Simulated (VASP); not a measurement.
# A vacancy on the Co site in a supercell of CoSn, part 5 of 6

Wanted: what a vacancy on the Co site costs in CoSn and how the lattice relaxes round it. The start is a computed cell from the Materials Project.

VASP 6.6.1, plane waves and PAW; the level of theory is named at each step.

So far. Step 5 (Reference Sn): The run ended after 9 ionic steps, 0.027 eV below its first step, once forces and stress met EDIFFG = -0.02. Step 5 (Reference Sn): Energy at zero smearing: -7.59248 eV.

## Step 6: Relaxing the defect

This step: PBE, spin-polarised from a ferromagnetic start; plane waves and PAW (Sn, Co) (VASP 6.6.1).

System of this step: Co11Sn12. The cell holds 23 atoms: 12 Sn and 11 Co. Its edges and angles: a = 10.091 Å, b = 10.091 Å, c = 6.770 Å, α = 105.1°, β = 105.1°, γ = 130.5°. It derives from CoSn. Nearest the centre at fractional (0.000, 0.250, 0.250): Sn7 at 2.61 Å, Sn8 at 2.61 Å, Sn9 at 2.61 Å, Sn10 at 2.61 Å, Co16 at 2.65 Å, Co18 at 2.65 Å, Sn4 at 2.65 Å, Sn1 at 2.65 Å.

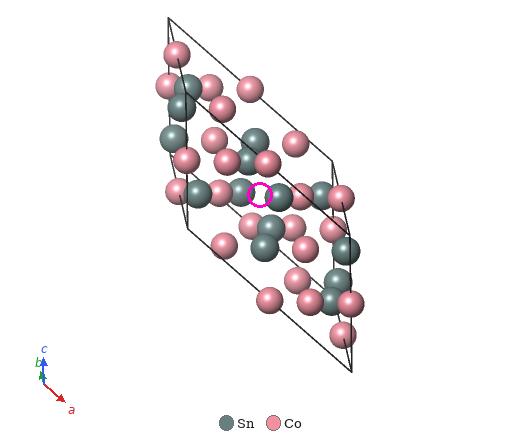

The cell of this step (tin teal, cobalt pink). A ring marks the centre wherever it is empty. Some periodic images of atoms are drawn too.

The host is treated as a metal, since its gap is under 0.3 eV or closed. The run keeps 4 symmetry operations, which cuts the number of k-points but bars distortions that break them. The atoms relax at the host's fixed cell.

INCAR reads:

```
SYSTEM = Co11Sn12
PREC = Normal
ENCUT = 300
EDIFF = 1E-05
NELM = 120
ISMEAR = 1
SIGMA = 0.2
LREAL = Auto
ALGO = Fast
GGA = PE
NBANDS = 121
ISPIN = 2
MAGMOM = 0 0 0 0 0 0 0 0 0 0 0 0 2 2 2 2 2 2 2 2 2 2 2
LASPH = .TRUE.
LMAXMIX = 4
LORBIT = 11
LWAVE = .FALSE.
LCHARG = .TRUE.
KPAR = 4
IBRION = 2
NSW = 50
ISIF = 2
EDIFFG = -0.03
POTIM = 0.4
MAXMIX = 40
ISYM = 2
```

POSCAR reads:

```
Co11Sn12
1.0
   -7.9368269659      4.5823291853      4.2231746987
    7.9368269659     -4.5823291853      4.2231746987
    2.6456089887      4.5823291853     -4.2231746987
Sn Co
12 11
Direct
    0.0000000000      0.0000000000      0.0000000000
    0.5000000000      0.5000000000      0.0000000000
    0.5000000000      0.0000000000      0.5000000000
    0.0000000000      0.5000000000      0.5000000000
    0.5833333300      0.4166666700      0.5000000000
    0.0833333300      0.9166666700      0.5000000000
    0.0833333300      0.4166666700      0.0000000000
    0.5833333300      0.9166666700      0.0000000000
    0.4166666700      0.5833333300      0.5000000000
    0.9166666700      0.0833333300      0.5000000000
    0.9166666700      0.5833333300      0.0000000000
    0.4166666700      0.0833333300      0.0000000000
    0.5000000000      0.7500000000      0.2500000000
    0.5000000000      0.2500000000      0.7500000000
    0.0000000000      0.7500000000      0.7500000000
    0.2500000000      0.2500000000      0.5000000000
    0.7500000000      0.7500000000      0.5000000000
    0.7500000000      0.2500000000      0.0000000000
    0.2500000000      0.7500000000      0.0000000000
    0.2500000000      0.0000000000      0.2500000000
    0.7500000000      0.5000000000      0.2500000000
    0.7500000000      0.0000000000      0.7500000000
    0.2500000000      0.5000000000      0.7500000000
```

KPOINTS reads:

```
Automatic mesh
0
Gamma
4 4 4
0 0 0
```

The projector-augmented-wave data sets are Sn and Co (PBE family, release 64).

The run is started by

```bash
$ mpirun -np 4 vasp_std
```

The program printed:

```text
[banner, memory and clock lines left out]
running    4 mpi-ranks, on    1 nodes
 distrk:  each k-point on    1 cores,    4 groups
 distr:  one band on    1 cores,    1 groups

 POSCAR found type information on POSCAR SnCo
 POSCAR found :  2 types and      23 ions
 LDA part: xc-table for (Slater+PW92), standard interpolation
 POSCAR, INCAR and KPOINTS ok, starting setup
 FFT: planning ... GRIDC
 FFT: planning ... GRID_SOFT
 FFT: planning ... GRID
 WAVECAR not read
 entering main loop
       N       E                     dE             d eps       ncg     rms          rms(c)
DAV:   1     0.779947349554E+03    0.77995E+03   -0.39502E+04 11616   0.782E+02
DAV:   2    -0.632471052280E+02   -0.84319E+03   -0.78145E+03 11718   0.229E+02
DAV:   3    -0.130787454531E+03   -0.67540E+02   -0.61443E+02 13331   0.774E+01
DAV:   4    -0.132702452935E+03   -0.19150E+01   -0.18934E+01 13176   0.136E+01
DAV:   5    -0.132739862406E+03   -0.37409E-01   -0.37400E-01 14736   0.163E+00    0.313E+01
RMM:   6    -0.153403982509E+03   -0.20664E+02   -0.12813E+02 11616   0.477E+01    0.492E+01
RMM:   7    -0.125105595526E+03    0.28298E+02   -0.43072E+01 11616   0.291E+01    0.117E+01
RMM:   8    -0.133947451325E+03   -0.88419E+01   -0.66405E+00 11616   0.913E+00    0.397E+01
RMM:   9    -0.125960481336E+03    0.79870E+01   -0.69228E+00 11616   0.112E+01    0.139E+01
RMM:  10    -0.125775908150E+03    0.18457E+00   -0.18257E+00 11616   0.509E+00    0.114E+01
RMM:  11    -0.125487154176E+03    0.28875E+00   -0.81012E-01 11616   0.379E+00    0.668E+00
RMM:  12    -0.125393151157E+03    0.94003E-01   -0.34448E-01 11616   0.236E+00    0.471E+00
RMM:  13    -0.125371265793E+03    0.21885E-01   -0.11188E-01 11616   0.137E+00    0.252E+00
RMM:  14    -0.125366191440E+03    0.50744E-02   -0.45999E-02 11616   0.847E-01    0.195E+00
RMM:  15    -0.125373722315E+03   -0.75309E-02   -0.27298E-02 11616   0.597E-01    0.102E+00
RMM:  16    -0.125395265511E+03   -0.21543E-01   -0.29421E-02 11616   0.652E-01    0.200E+00
RMM:  17    -0.125374834628E+03    0.20431E-01   -0.14960E-02 11616   0.527E-01    0.408E-01
RMM:  18    -0.125377637147E+03   -0.28025E-02   -0.37895E-03 11622   0.215E-01    0.720E-01
RMM:  19    -0.125375907506E+03    0.17296E-02   -0.22809E-03 11619   0.188E-01    0.153E-01
RMM:  20    -0.125376435732E+03   -0.52823E-03   -0.75128E-04 11639   0.662E-02    0.119E-01
RMM:  21    -0.125376591481E+03   -0.15575E-03   -0.26334E-04 11962   0.366E-02    0.814E-02
RMM:  22    -0.125376665062E+03   -0.73581E-04   -0.13599E-04 11613   0.319E-02    0.419E-02
RMM:  23    -0.125376690535E+03   -0.25473E-04   -0.70347E-05 11158   0.209E-02    0.201E-02
RMM:  24    -0.125376699776E+03   -0.92410E-05   -0.28182E-05  9310   0.124E-02
   1 F= -.12537670E+03 E0= -.12541137E+03  d E =-.125377E+03  mag=    -0.0001
 curvature:   0.00 expect dE= 0.000E+00 dE for cont linesearch  0.000E+00
 trial: gam= 0.00000 g(F)=  0.222E-01 g(S)=  0.000E+00 ort = 0.000E+00 (trialstep = 0.100E+01)
 search vector abs. value=  0.222E-01
 bond charge predicted
       N       E                     dE             d eps       ncg     rms          rms(c)
DAV:   1    -0.125391344177E+03   -0.14654E-01   -0.13486E+00 12494   0.263E+00    0.240E-01
RMM:   2    -0.125392669717E+03   -0.13255E-02   -0.21548E-02 11616   0.544E-01    0.118E-01
RMM:   3    -0.125393068397E+03   -0.39868E-03   -0.48083E-03 11616   0.219E-01    0.819E-02
RMM:   4    -0.125393140192E+03   -0.71795E-04   -0.10991E-03 11784   0.130E-01    0.406E-02
RMM:   5    -0.125393161593E+03   -0.21401E-04   -0.41386E-04 13105   0.613E-02    0.240E-02
RMM:   6    -0.125393158998E+03    0.25958E-05   -0.39827E-05  9843   0.215E-02
   2 F= -.12539316E+03 E0= -.12542778E+03  d E =-.164592E-01  mag=    -0.0004
[... from here on, the cycles between the ionic steps are left out ...]
   3 F= -.12539849E+03 E0= -.12543302E+03  d E =-.217883E-01  mag=     0.0002
   4 F= -.12539854E+03 E0= -.12543306E+03  d E =-.218394E-01  mag=     0.0000
   5 F= -.12540098E+03 E0= -.12543560E+03  d E =-.244057E-02  mag=     0.0002
   6 F= -.12540154E+03 E0= -.12543620E+03  d E =-.299591E-02  mag=     0.0001
   7 F= -.12540150E+03 E0= -.12543623E+03  d E =-.296427E-02  mag=    -0.0000
   8 F= -.12540170E+03 E0= -.12543639E+03  d E =-.316277E-02  mag=     0.0002
   9 F= -.12540166E+03 E0= -.12543637E+03  d E =-.311938E-02  mag=     0.0001
  10 F= -.12540171E+03 E0= -.12543640E+03  d E =-.316813E-02  mag=     0.0002
 curvature:  -0.20 expect dE=-0.123E-03 dE for cont linesearch -0.261E-06
 trial: gam= 0.20697 g(F)=  0.619E-03 g(S)=  0.000E+00 ort = 0.636E-04 (trialstep = 0.143E+01)
 search vector abs. value=  0.778E-03
 bond charge predicted
       N       E                     dE             d eps       ncg     rms          rms(c)
DAV:   1    -0.125402280789E+03   -0.57679E-03   -0.13051E-01 11753   0.811E-01    0.588E-02
RMM:   2    -0.125402370763E+03   -0.89974E-04   -0.11125E-03 11616   0.135E-01    0.521E-02
RMM:   3    -0.125402394186E+03   -0.23423E-04   -0.22612E-04 11616   0.494E-02    0.513E-02
RMM:   4    -0.125402381311E+03    0.12875E-04   -0.62091E-05 11452   0.302E-02    0.412E-02
RMM:   5    -0.125402381275E+03    0.36707E-07   -0.22512E-05  7923   0.165E-02
  11 F= -.12540238E+03 E0= -.12543710E+03  d E =-.673966E-03  mag=    -0.0008
 trial-energy change:   -0.000674  1 .order   -0.000648   -0.000902   -0.000395
 step:   2.5379(harm=  2.5379)  dis= 0.00528  next Energy=  -125.402510 (dE=-0.803E-03)
 reached required accuracy - stopping structural energy minimisation
```

It took 15 min on 4 MPI ranks of AMD EPYC 9R45, shared host; peak memory 3.2 GiB.

OUTCAR, selected parts (step 6):

```text
   k-points           NKPTS =     24   k-points in BZ     NKDIM =     24   number of bands    NBANDS=    121

   NELECT =     147.0000    total number of electrons

 E-fermi :   7.3043

 spin component 1
 k-point     1 :       0.0000    0.0000    0.0000
  band No.  band energies     occupation
    ...
     70       6.9178      1.00988
     71       6.9188      1.01004
     72       6.9285      1.01159
     73       7.0401      1.03421
     74       7.2021      0.87606
     75       7.4437      0.04112
     76       7.6673     -0.01386
     77       7.7317     -0.00501
     78       7.7707     -0.00237
     79       7.8581     -0.00032
    ...

 k-point     2 :       0.2500   -0.0000    0.0000
  band No.  band energies     occupation
    ...
     70       6.9861      1.02349
     71       7.0277      1.03239
     72       7.0802      1.03352
     73       7.1679      0.95343
     74       7.1738      0.94210
     75       7.5002     -0.02289
     76       7.6201     -0.02403
     77       7.8277     -0.00068
     78       8.0101     -0.00000
     79       8.0415     -0.00000
    ...

  Total       -1.3790832     -2.5990672     -2.3541665      0.0015995      0.0000000      0.0000000
  in kB       -5.3946103    -10.1668663     -9.2088795      0.0062568      0.0000000      0.0000000
  external PRESSURE =      -8.2567854 kB  Pullay stress =       0.0000000 kB

 POSITION                                       TOTAL-FORCE (eV/Angst)
 -----------------------------------------------------------------------------------
     -7.92600      4.57771      4.22317        -0.021213      0.020386     -0.000000
     -0.00217      0.00711      4.22317         0.004841     -0.022684     -0.000000
      5.29339     -0.00711      4.22317        -0.004841      0.022684      0.000000
      5.28039      0.00462      0.00000         0.021213     -0.020386      0.000000
     -0.00031      3.05372      2.11109         0.013055     -0.007119      0.010216
      7.93652     -1.52861      2.11208         0.013055     -0.007119     -0.010216
      2.64413     -1.50859      2.09146        -0.011073     -0.009820     -0.011864
      2.64413     -1.50859      6.35489        -0.011073     -0.009820      0.011864
      2.64709      1.50859      2.09146         0.011073      0.009820     -0.011864
     -5.28974      6.09091      2.13172         0.011073      0.009820      0.011864
     -2.64530      1.52861      6.33427        -0.013055      0.007119      0.010216
     -2.64530      1.52861      2.11208        -0.013055      0.007119     -0.010216
      2.64561      0.00000      4.22317        -0.000000      0.000000      0.000000
      0.00000      4.58233      0.00000        -0.000000      0.000000      0.000000
      7.93683      0.00000      0.00000        -0.000000      0.000000      0.000000
      1.32786      2.28128     -0.00000         0.005417     -0.001715      0.000000
      1.32382      2.29273      4.22317        -0.002545      0.001122      0.000000
     -3.97347      2.30105      4.22317        -0.005417      0.001715      0.000000
      6.61300      2.28960      0.00000         0.002545     -0.001122      0.000000
      6.60354     -2.27975      4.22317        -0.006278      0.003060      0.000000
     -1.31233      2.27975      4.22317         0.006278     -0.003060      0.000000
     -3.97418      6.89710     -0.00000        -0.001903      0.005623     -0.000000
      3.97418      2.26756      0.00000         0.001903     -0.005623      0.000000
 -----------------------------------------------------------------------------------
    total drift:                                0.000000      0.000000      0.000000

  FREE ENERGIE OF THE ION-ELECTRON SYSTEM (eV)
  ---------------------------------------------------
  free  energy   TOTEN  =      -125.4023812746 eV

  energy  without entropy=     -125.5065323321  energy(sigma->0) =     -125.43709829

 magnetization (x)
# of ion       s       p       d       tot
------------------------------------------
    1        0.000   0.000   0.000   0.000
    2        0.000   0.000   0.000   0.000
    3        0.000   0.000   0.000   0.000
    4        0.000   0.000   0.000   0.000
    5        0.000   0.000   0.000   0.000
    6        0.000   0.000   0.000   0.000
    7        0.000   0.000   0.000   0.000
    8        0.000   0.000   0.000   0.000
    9        0.000   0.000   0.000   0.000
   10        0.000   0.000   0.000   0.000
   11        0.000   0.000   0.000   0.000
   12        0.000   0.000   0.000   0.000
   13       -0.000  -0.000  -0.000  -0.000
   14        0.000   0.000  -0.000  -0.000
   15       -0.000   0.000   0.000   0.000
   16        0.000   0.000  -0.000  -0.000
   17        0.000  -0.000   0.000   0.000
   18        0.000   0.000  -0.000  -0.000
   19        0.000  -0.000   0.000   0.000
   20        0.000   0.000   0.000   0.000
   21        0.000   0.000   0.000   0.000
   22       -0.000  -0.000  -0.000  -0.000
   23       -0.000  -0.000  -0.000  -0.000
--------------------------------------------------
tot          0.000   0.000  -0.001  -0.001

[... 5 parts as in an earlier step ...]

[... 17 further parts left out ...]
```

CONTCAR:

```
Co11Sn12
   1.00000000000000
    -7.9368269658999999    4.5823291852999999    4.2231746987000003
     7.9368269658999999   -4.5823291852999999    4.2231746987000003
     2.6456089886999998    4.5823291852999999   -4.2231746987000003
  Sn              Co
    12    11
Direct
     0.9994954687397606    0.0007709206835393    0.0002663894232999
     0.5007753554433250    0.5001824611662868    0.0009578166096119
     0.4992246445566751    0.9998175388337132    0.4990421833903881
     0.0005045312602393    0.4992290793164608    0.4997336105767001
     0.5831475308500761    0.4165151949606844    0.4997801245120324
     0.0832649295513480    0.9166325936619564    0.4997801245120324
     0.0830079285913441    0.4151729082301797    0.0029470067631231
     0.5877740985329433    0.9199390781717792    0.0029470067631231
     0.4122259014670567    0.5800609218282208    0.4970529932368768
     0.9169920714086559    0.0848270917698203    0.4970529932368768
     0.9167350704486520    0.5833674063380436    0.0002198754879676
     0.4168524691499238    0.0834848050393156    0.0002198754879676
     0.5000000000000000    0.7500000000000000    0.2500000000000000
     0.5000000000000000    0.2500000000000000    0.7500000000000000
     0.0000000000000000    0.7500000000000000    0.7500000000000000
     0.2489211767290249    0.2499380192599179    0.4988591959889428
     0.7501704252831611    0.7501815480115470    0.5003519732947083
     0.7510788232709750    0.2500619807400822    0.0011408040110572
     0.2498295747168388    0.7498184519884530    0.9996480267052917
     0.2512452129132788    0.9996324859038097    0.2508776988170885
     0.7487547870867211    0.5003675140961903    0.2491223011829115
     0.7525760869231924    0.0007433514352136    0.7533194383584063
     0.2474239130768074    0.4992566485647864    0.7466805616415937
```

The run keeps the 4 symmetry operations of its start, so it cannot find a distortion of lower symmetry.

Relaxation path:

```csv
step,energy less that of the first step (eV),largest force (eV/Å)
1,0.0000,0.2773
2,-0.0165,0.1471
3,-0.0218,0.1098
4,-0.0218,0.1153
5,-0.0243,0.0602
6,-0.0248,0.0438
7,-0.0248,0.0469
8,-0.0250,0.0450
9,-0.0250,0.0402
10,-0.0250,0.0367
11,-0.0257,0.0294
```

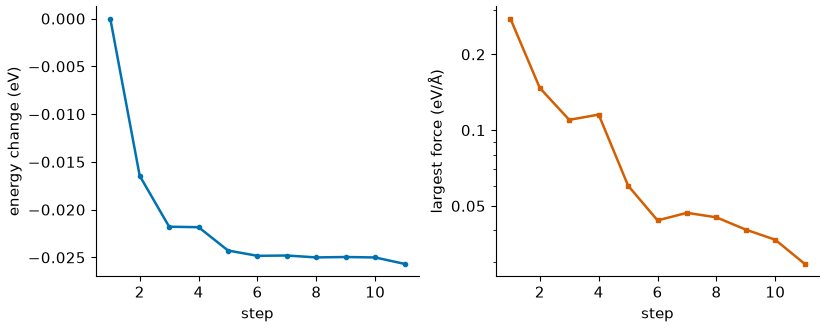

Energy and largest force along the relaxation.

The atoms that moved most (Å):

```csv
atom,dx,dy,dz,length
Sn9,0.001,-0.019,-0.020,0.028
Sn10,0.001,-0.019,0.020,0.028
Sn7,-0.001,0.019,-0.020,0.028
Sn8,-0.001,0.019,0.020,0.028
Co22,-0.006,0.024,0.000,0.024
Co23,0.006,-0.024,0.000,0.024
Co21,0.010,-0.011,0.000,0.015
Co20,-0.010,0.011,0.000,0.015
```

Final coordinates:

```xyz
23
Lattice="-7.9368 4.5823 4.2232 7.9368 -4.5823 4.2232 2.6456 4.5823 -4.2232" Properties=species:S:1:pos:R:3 pbc="T T T"
Sn    0.0108   -0.0046    0.0000
Sn   -0.0022    0.0071    4.2232
Sn   -2.6434    4.5752    0.0000
Sn    5.2804    0.0046    0.0000
Sn   -0.0003    3.0537    2.1111
Sn    7.9365   -1.5286    2.1121
Sn    2.6441   -1.5086    2.0915
Sn    2.6441   -1.5086    6.3549
Sn    2.6471    1.5086    2.0915
Sn   -5.2897    6.0909    2.1317
Sn   -2.6453    1.5286    6.3343
Sn   -2.6453    1.5286    2.1121
Co    2.6456    0.0000    4.2232
Co    0.0000    4.5823    0.0000
Co    7.9368    0.0000    0.0000
Co    1.3279    2.2813    0.0000
Co    1.3238    2.2927    4.2232
Co   -3.9735    2.3011    4.2232
Co    3.9674   -2.2927    4.2232
Co   -1.3333    2.3026    0.0000
Co   -1.3123    2.2798    4.2232
Co   -3.9742    6.8971    0.0000
Co    3.9742    2.2676    0.0000
```

Numbers from this step:

```yaml
electronic_cycles: 68
electrons: 147
free_energy_toten: -125.4024 eV
energy_at_zero_smearing: -125.4371 eV
fermi_energy: 7.304 eV
```

The spin moment in the PAW sphere vanishes on all atoms.

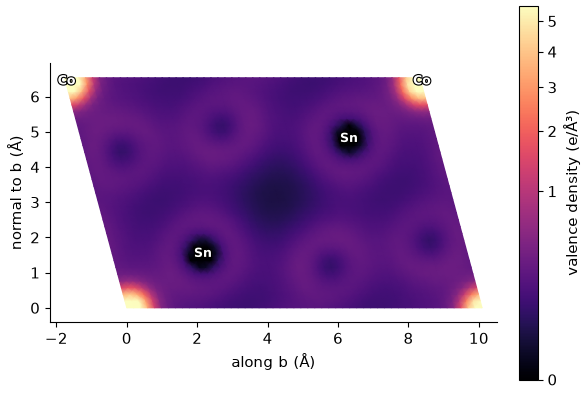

Valence density in the bc plane at fractional x = 0.000, through the centre, with atoms of Sn and Co within 0.45 Å of it. It is the smooth field of the valence electrons, not physical close to the nuclei. The colour scale is stretched toward low values.

The run ended after 11 ionic steps, 0.026 eV below its first step, once the forces on the free atoms met EDIFFG = -0.03.

The 10 first neighbours (Co and Sn) lie 2.63 Å from the site on average (2.61 to 2.65) in the perfect crystal and 2.61 Å on average after the relaxation (-0.7 %).

## Step 7: Putting the energies together

This step: point defect, PBE; plane waves and PAW (VASP 6.6.1).

This step runs nothing: it gathers the runs above.

This step gave:

- formation energy of the neutral defect: 0.6724 eV
- host formation enthalpy: -0.1282 eV/atom

Formation energy:

```csv
formation energy (eV),largest move (Å)
0.6724,0.02762
```

The formation energy is the energy of the relaxed defect cell less that of the perfect cell, with each removed atom booked to its reference and each added atom taken from it.

References, in eV an atom: Co -7.043 (crystal P6_3/mmc) and Sn -3.796 (crystal I4_1/amd). They were run at the supercell's cutoff and functional, without U, and count both elements from their own phases.

(Continued in part 6 of 6.)

[Lines on the potential files, build, host, timing and source positions are cut from VASP's logs without a mark.]

[Logs are printed without paths, hosts, clocks, repeated set-up lines and the standing remarks that a program may print on its own settings, such as how far it seeks lower states.]

[Hosts, paths, dates, database ids (printed as entryN), source tags and the programs' standing remarks are cut or masked in the printed files.]

[Runs that stopped without an error message from VASP are left out.]

[In band tables of VASP the shares of atoms and orbitals are scaled to a sum of 1 inside the atoms' spheres.]
